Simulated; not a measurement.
**The energy per atom of BaZn (Pm-3m)**

Aim: the relaxed structure and energy per atom of BaZn (Pm-3m), a reference for formation energies.

Main program and level: unnamed code; plane-wave PAW DFT, PBEsol; relaxation of a reference phase for chemical potentials; PAW set soft_1.

**1. The structure**

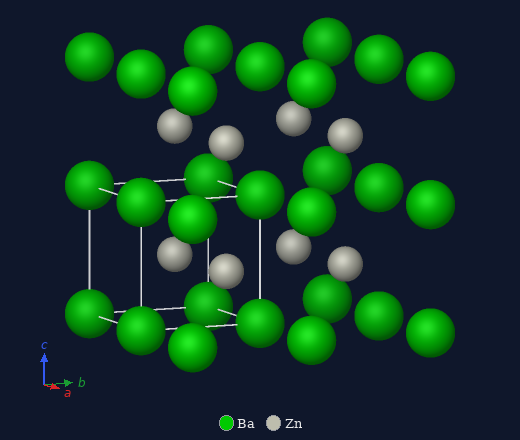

The starting structure, seen slightly off an axis (barium green, zinc light grey). 2×2×2 cells are drawn. Some periodic images of atoms are drawn too.

**2. Reference phase**

Lattice and positions are set free, within the symmetry that the program keeps.

File pbesol/input.yaml:

```yaml
crystal:
  lattice:
    - [4.0785133, 0.0, 0.0]
    - [0.0, 4.0785133, 0.0]
    - [0.0, 0.0, 4.0785133]
  atoms:
    - { symbol: Ba, position: [0.0, 0.0, 0.0] }
    - { symbol: Zn, position: [0.5, 0.5, 0.5] }
basis:
  ecutwfc: 420
  xc_grid: 2
hamiltonian:
  xc: pbesol
  pseudopotentials: { kind: paw, paw: { folder: soft_1 }, xc_functional: pbe }
kpoints:
  mp_grid: { grid: [10, 10, 10] }
scf:
  occupations: { method: fermi_dirac, width: 0.05 }
  max_iter: 150
output:
  forces: true
  stress: true
relax:
  f_tol: 0.01
  max_steps: 60
  cell: {}
checkpoint:
  write: "../pbesol.run"
  compress: false
  write_wavefunctions: false
  write_every: 100000
```

The run is started by

```
> dft run input.yaml --threads 4 --pin off --max-ram 15073MiB --backend cpu --events-out ev --progress --plain --runs-dir out
```

Numbers of over 12 decimals in the logs are rounded to 6 here.

What it wrote:

```text
[... repeated set-up lines and file paths are left out, and long positions are rounded to six places ...]
Engine: dft, aarch64-unknown-linux-gnu
Pseudopotentials: kind: paw
Pseudopotential: Ba, paw, valence charge 10, recommended cutoff 420 eV (normal), soft_1/Ba.paw
Pseudopotential: Zn, paw, valence charge 12, recommended cutoff 420 eV (normal), soft_1/Zn.paw
Functional definition: PBEsol
  exchange = pbesol_x
  correlation = pbesol_c
Crystal: 2 atoms, lattice volume = 67.843 Å³
Basis set: ecut = 420 eV, 1357 PW (Γ), exchange–correlation on 60×60×60 points (8 copies of the dense FFT grid, shifted against one another)
Bands: 15, of which v1, the nominal top of the filled ones, is band 11 counted from 1 (10 counted from 0)
Symmetry: 48 space group operations
Space group: Pm-3m (ITA 221), of the structure as read, at distance tolerance 4.1e-5 Å
k-points: 56 of 1000
Non-local potential: Ba, projectors of the file, l = 0: 3, l = 1: 2, l = 2: 2, l = 3: 2
Non-local potential: Zn, projectors of the file, l = 0: 2, l = 1: 2, l = 2: 3, l = 3: 1
PAW form: soft (Blöchl's): semilocal exchange-correlation on the pseudo side does not see the compensation charge
PAW frozen core: Ba, regenerated for the run's functional, and the local potential with it (the file was generated under x = pbe(κ = 0.804, μ = 0.219515), c = pbe(β = 0.066725))
PAW frozen core: Zn, regenerated for the run's functional, and the local potential with it (the file was generated under x = pbe(κ = 0.804, μ = 0.219515), c = pbe(β = 0.066725))
PAW one-centre angular grid: Ba, 194 points (default); XC on 64 Gauss nodes
PAW one-centre angular grid: Zn, 590 points (default); XC on 64 Gauss nodes
Initial density: superposition of atomic densities (chi_scale 0.1, normalization cell, long waves kept (reshape's long-wave potential 0.00 eV rms))
Initial wavefunctions: pseudopotential atomic-orbital guess
Functional: x = pbesol(κ = 0.804, μ = 0.123457), c = pbesol(β = 0.046)
SCF iter   1: F=—  HF=-9145.298112 eV  |F-HF|=—  |Δ(HF+E_count)|=         —  Δρ=9.42e-2  dr2=5.64e0  ethr=3.10e-3  ⟨swp⟩=8.2  Hψ=6084  notcnv=0
preconditioner: auto → Kerker (q_TF=auto, 2.261 Å⁻¹)  [metal: Δε(μ)=0.042 eV  Ē_g=8.230 eV  σ=0.050 eV  W_gap=0.20  n_scr=18 (ndim 8)  ℏωp=20.2 eV  f_vac=0.000  D(μ)=1.72/eV (n_scr^D=6)]
SCF iter   2: F=—  HF=-9144.316957 eV  |F-HF|=—  |Δ(HF+E_count)|=   9.81e-1  Δρ=4.08e-2  dr2=5.42e-1  ethr=3.10e-3  ⟨swp⟩=3.1  Hψ=2508  notcnv=0
SCF iter   3: F=—  HF=-9144.005061 eV  |F-HF|=—  |Δ(HF+E_count)|=   3.12e-1  Δρ=1.29e-2  dr2=3.00e-1  ethr=2.47e-3  ⟨swp⟩=2.0  Hψ=1903  notcnv=0
SCF iter   4: F=—  HF=-9143.923867 eV  |F-HF|=—  |Δ(HF+E_count)|=   8.12e-2  Δρ=6.59e-3  dr2=4.21e-2  ethr=1.37e-3  ⟨swp⟩=3.1  Hψ=1970  notcnv=0
SCF iter   5: F=—  HF=-9143.918320 eV  |F-HF|=—  |Δ(HF+E_count)|=   5.55e-3  Δρ=2.68e-3  dr2=3.03e-3  ethr=1.92e-4  ⟨swp⟩=3.1  Hψ=1726  notcnv=0
SCF iter   6: F=—  HF=-9143.917564 eV  |F-HF|=—  |Δ(HF+E_count)|=   7.56e-4  Δρ=5.50e-4  dr2=1.76e-4  ethr=1.38e-5  ⟨swp⟩=2.0  Hψ=1464  notcnv=0
SCF iter   7: F=—  HF=-9143.917542 eV  |F-HF|=—  |Δ(HF+E_count)|=   2.25e-5  Δρ=2.64e-4  dr2=3.61e-5  ethr=8.00e-7  ⟨swp⟩=2.1  Hψ=1034  notcnv=0
SCF iter   8: F=—  HF=-9143.917530 eV  |F-HF|=—  |Δ(HF+E_count)|=   1.20e-5  Δρ=2.97e-5  dr2=3.94e-7  ethr=1.64e-7  ⟨swp⟩=2.0  Hψ=1236  notcnv=0
SCF iter   9: F=-9143.917530 eV  HF=-9143.917530 eV  |F-HF|=4.21e-8  |Δ(HF+E_count)|=   3.82e-8  Δρ=1.05e-5  dr2=4.77e-8  ethr=4.55e-10  ⟨swp⟩=5.0  Hψ=3026  notcnv=0
SCF 1 converged in 9 iterations: F = -9143.917530 eV  dr2 = 4.77e-8
  greatest PAW one-centre occupation: 0.982 electrons in one spin orbital (limit 2), on the Zn atom at site 1 (counted from 0), in its partial waves of l = 2
relax step   1: F+E_penalty+E_count = -9143.91752981 eV  Δ(F+E_penalty+E_count) = +0.000e0 eV  max|allowed force component| = 1.012e-28 eV/Å  Δτ_max = 0.0000 Å  P = -1.385 GPa  Ω = 67.843 Å³  (9 SCF iters, dr2 threshold 1.00e-7 eV, accepted)
[... the SCF cycles and remarks between the steps are left out from here to the last step ...]
relax step   2: F+E_penalty+E_count = -9143.93326596 eV  Δ(F+E_penalty+E_count) = -1.574e-2 eV  max|allowed force component| = 8.415e-30 eV/Å  Δτ_max = 0.0000 Å  P = -0.688 GPa  Ω = 65.500 Å³  energy of the carried Pulay correction = +4.118e-4 eV  (6 SCF iters, dr2 threshold 2.00e-7 eV, accepted)
relax step   3: F+E_penalty+E_count = -9143.93786878 eV  Δ(F+E_penalty+E_count) = -4.603e-3 eV  max|allowed force component| = 4.010e-30 eV/Å  Δτ_max = 0.0000 Å  P = +0.086 GPa  Ω = 63.344 Å³  energy of the carried Pulay correction = +8.093e-4 eV  (6 SCF iters, dr2 threshold 2.00e-7 eV, accepted)
relax step   4: F+E_penalty+E_count = -9143.93788370 eV  Δ(F+E_penalty+E_count) = -1.492e-5 eV  max|allowed force component| = 3.024e-30 eV/Å  Δτ_max = 0.0000 Å  P = -0.004 GPa  Ω = 63.576 Å³  energy of the carried Pulay correction = +7.656e-4 eV  (6 SCF iters, dr2 threshold 1.84e-8 eV, accepted)
Basis set: ecut = 420 eV, 1237 PW (Γ), exchange–correlation on 54×54×54 points (8 copies of the dense FFT grid, shifted against one another)
Initial wavefunctions: pseudopotential atomic-orbital guess (no wavefunctions were taken with the density)
iter 1 solved again at ethr=6.06e-6 eV; its pass at ethr=3.10e-3 eV (dr2=1.33e-3 eV) is discarded
SCF iter   1: F=—  HF=-9143.937128 eV  |F-HF|=—  |Δ(HF+E_count)|=         —  Δρ=1.06e-4  dr2=2.59e-6  ethr=6.06e-6  ⟨swp⟩=2.5  Hψ=7621  notcnv=0
eigensolver tolerance schedule: the retry pair's looser diagonalisation over-reported the residual by 512.84 of it (diagonalisation noise at an unbounded share of the residual, at the tolerance the schedule requests for it); [...]
SCF iter   2: F=—  HF=-9143.937113 eV  |F-HF|=—  |Δ(HF+E_count)|=   1.55e-5  Δρ=1.51e-4  dr2=6.86e-6  ethr=1.18e-8  ⟨swp⟩=2.2  Hψ=1450  notcnv=0
SCF iter   3: F=—  HF=-9143.937113 eV  |F-HF|=—  |Δ(HF+E_count)|=   3.47e-7  Δρ=1.21e-5  dr2=1.95e-8  ethr=1.18e-8  ⟨swp⟩=2.0  Hψ=1182  notcnv=0
SCF iter   4: F=—  HF=-9143.937112 eV  |F-HF|=—  |Δ(HF+E_count)|=   6.38e-7  Δρ=7.45e-6  dr2=7.70e-9  ethr=8.84e-11  ⟨swp⟩=3.0  Hψ=1666  notcnv=0
SCF iter   5: F=—  HF=-9143.937112 eV  |F-HF|=—  |Δ(HF+E_count)|=   5.73e-8  Δρ=2.25e-6  dr2=1.33e-9  ethr=3.50e-11  ⟨swp⟩=2.0  Hψ=1247  notcnv=0
SCF iter   6: F=—  HF=-9143.937112 eV  |F-HF|=—  |Δ(HF+E_count)|=  4.13e-10  Δρ=4.69e-7  dr2=8.90e-11  ethr=6.05e-12  ⟨swp⟩=2.0  Hψ=1175  notcnv=0
SCF iter   7: F=-9143.937112 eV  HF=-9143.937112 eV  |F-HF|=1.82e-12  |Δ(HF+E_count)|=  7.28e-12  Δρ=3.61e-8  dr2=1.16e-12  ethr=1.00e-12  ⟨swp⟩=5.9  Hψ=3641  notcnv=0
SCF 5 converged in 7 iterations: F = -9143.937112 eV  dr2 = 1.16e-12
relax step   5: F+E_penalty+E_count = -9143.93711195 eV  Δ(F+E_penalty+E_count) = +7.717e-4 eV  max|allowed force component| = 1.545e-30 eV/Å  Δτ_max = 0.0000 Å  P = -0.005 GPa  Ω = 63.576 Å³  stress off target by 5.15e-3 GPa  SCF on the basis re-selected at this cell (its energy is not comparable with the rows above)  (7 SCF iters)
basis re-selected at this cell: Δ(F+E_penalty+E_count) = +7.717e-4 eV, ΔP = -0.001 GPa vs the last step (what re-selecting the basis moved, of the pressure what is left beyond the Pulay correction that the steps carried, after the strain that the cell walked [...]
SCF converged after 7 iterations
Free energy (F): -9143.937112 eV
Harris-Foulkes:  -9143.937112 eV  (|F-HF|=1.82e-12)
Internal energy: -9143.923966 eV  (E = F + TS)
E sigma→0 (E₀):  -9143.930539 eV
Entropy (-TS):   -0.013146 eV (-6.573 meV/atom)
Fermi energy:    8.286204 eV
--- Per-component energies (eV) ---
  E_band       = -30.926401
  E_kinetic    = 305.921153
  E_local      = -2439.496908  (includes V_loc(G=0)·N_el)
  E_nonlocal   = 912.536072
  E_hartree    = 913.240537
  E_xc         = -273.031679
  E_vxc        = -177.888164  (∫ρ·V_xc dr)
  E_paw        = -6967.968408  (= ΣΔE_a)
  E_vpaw       = -458.479353  (= ΣTr[D̂ρ^β])
  E_aug_tail   = -0.000266  (compensation charges beyond the density's cutoff)
  E_ewald      = -1596.073260
  E_core_change = 0.948793  (= ΣΔE_core)
  E_smearing   = -0.013146  (= −TS)
  E_closure    = 0.000000  (closes the sum)
  Σ components = -9143.937112   (vs F -9143.937112, Δ=0.00e0)
--- Forces (eV/Å), atoms counted from 1 ---
  atom   1  Ba     0.00000000     0.00000000     0.00000000
  atom   2  Zn    -0.00000000     0.00000000     0.00000000
  max |Σ_I F_I| component: 3.35e-30 eV/Å
--- Stress (GPa, compression-positive) ---
       -0.005147      -0.000000       0.000000
       -0.000000      -0.005147       0.000000
        0.000000       0.000000      -0.005147
  P = ⅓ Tr σ = -0.0051 GPa (-0.051 kbar)
--- Relaxed structure (4 steps of the walk, 4 accepted, 1 SCFs on fresh bases) ---
  F+E_penalty+E_count = -9143.93711195 eV   max|allowed force component| = 1.545e-30 eV/Å   (the final SCF, on the basis selected at the relaxed cell)
  cell:  # Å, volume = 63.5757 Å³
    - [3.991141, 0, 0]
    - [0, 3.991141, 0]
    - [0, 0, 3.991141]
  atoms:
    - { symbol: Ba, position: [0, 0, 0] }
    - { symbol: Zn, position: [0.5, 0.5, 0.5] }
```

Run time: 4.3 s. Hardware: 4 threads of Arm Neoverse V2, shared host; peak memory 0.41 GiB.

Step by step:

```
step  energy less that of the first step (eV)  largest force component (eV/Å)  pressure (GPa)  volume (Å³)
   1                                   0.0000                          0.0000           -1.39        67.84
   2                                  -0.0157                          0.0000           -0.69        65.50
   3                                  -0.0203                          0.0000            0.09        63.34
   4                                  -0.0204                          0.0000            0.00        63.58
  5*                                  -0.0196                          0.0000           -0.01        63.58
```

Relaxation steps marked * repeat the geometry before them on a plane-wave basis chosen anew for their cell, so energy and pressure can jump there.

Forces are held to the 48 operations that the run works with; a distortion that breaks them can't arise in this run.

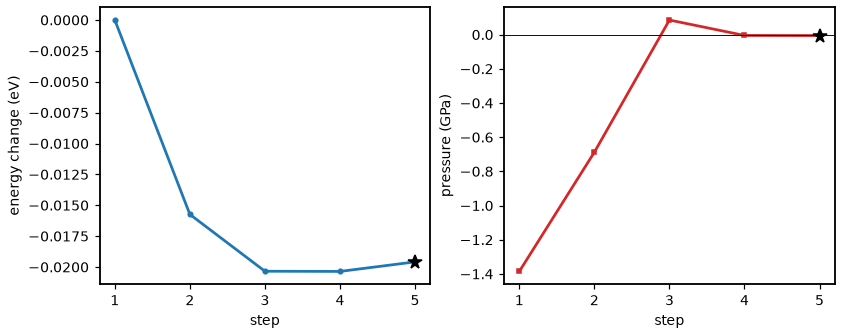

Energy and pressure along the relaxation. Stars mark steps on a basis chosen anew.

```
conventional cell, symmetrised  before  after  change
                         a (Å)   4.079  3.991  -2.1 %
                         b (Å)   4.079  3.991  -2.1 %
                         c (Å)   4.079  3.991  -2.1 %
              volume (Å³/atom)   33.92  31.79  -6.3 %
```

The relaxed structure:

```
Ba Zn
1.0
     3.99114    0.00000    0.00000
     0.00000    3.99114    0.00000
     0.00000    0.00000    3.99114
Ba Zn
1 1
Cartesian
  0.0000 0.0000 0.0000
  1.9956 1.9956 1.9956
```

Numbers from this step:

| Property | Result |
| --- | --- |
| energy per atom on the program's zero | -4571.9653 eV |

The relaxation ends with a pressure of -0.01 GPa.

**3. Outcome**

- formation energy from Ba (bcc) and Zn (hcp): -0.133 eV/atom
- volume per atom, start and end: 33.92 and 31.79 Å³
- cell vectors at the end, lengths: 3.991, 3.991, 3.991 Å

What this shows: The cell shrank by 6.3 % in volume. The energy per atom is on the program's own zero and has a meaning only in differences between runs alike.

[Logs are printed without paths, hosts, clocks, repeated set-up lines and the standing remarks that a program may print on its own settings, such as how far it seeks lower states.]

[Elemental Th, Pa, Ac and Ra were run at their measured lattice, without relaxation.]

[Hosts, paths, dates, database ids (printed as entryN), source tags and the programs' standing remarks are cut or masked in the printed files.]
